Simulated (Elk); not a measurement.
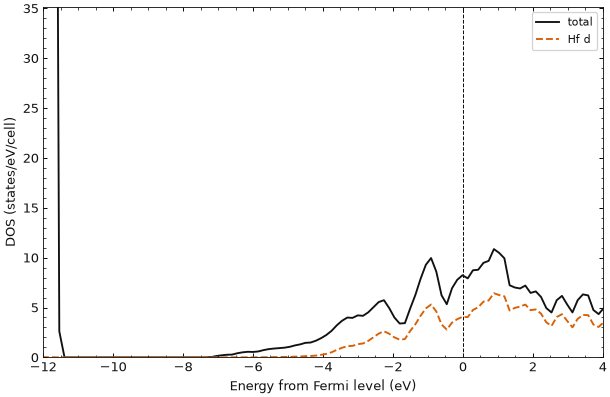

Density of states. Energies are counted from the Fermi level. The partial curves are projected inside the muffin-tin spheres; the rest of the total lies in parts that aren't drawn and between the spheres.

System: a slab of Hf, 6 atoms in the cell, the (0 0 1) slab of Hf, cut from the database cell, not relaxed.

Method: RPBE, all-electron APW+lo, no spin polarisation, no spin-orbit coupling, 10×10×1 k mesh in the self-consistent step, Fermi-Dirac smearing of 0.05 eV (Elk).

**What is the density of states at the Fermi level?**

It is a metal. The density of states at the Fermi level is about 8 per eV and cell (mean within 0.25 eV), or 1.3 per atom.

**Which states dominate at the Fermi level?**

By projected weight, the states within 0.3 eV of the Fermi level are Hf d (81 %).

The density of states comes from the program's own step for it, whose mesh and broadening can differ from those of the self-consistent step. Spin-orbit coupling is left out, which matters for Hf.

Time and hardware: the Elk run behind this (6 atoms in its input) took 85 s (wall time) on 8 threads of Arm Neoverse V2. Command: `OMP_NUM_THREADS=8 elk`. The host was shared with other jobs, which can slow a run.
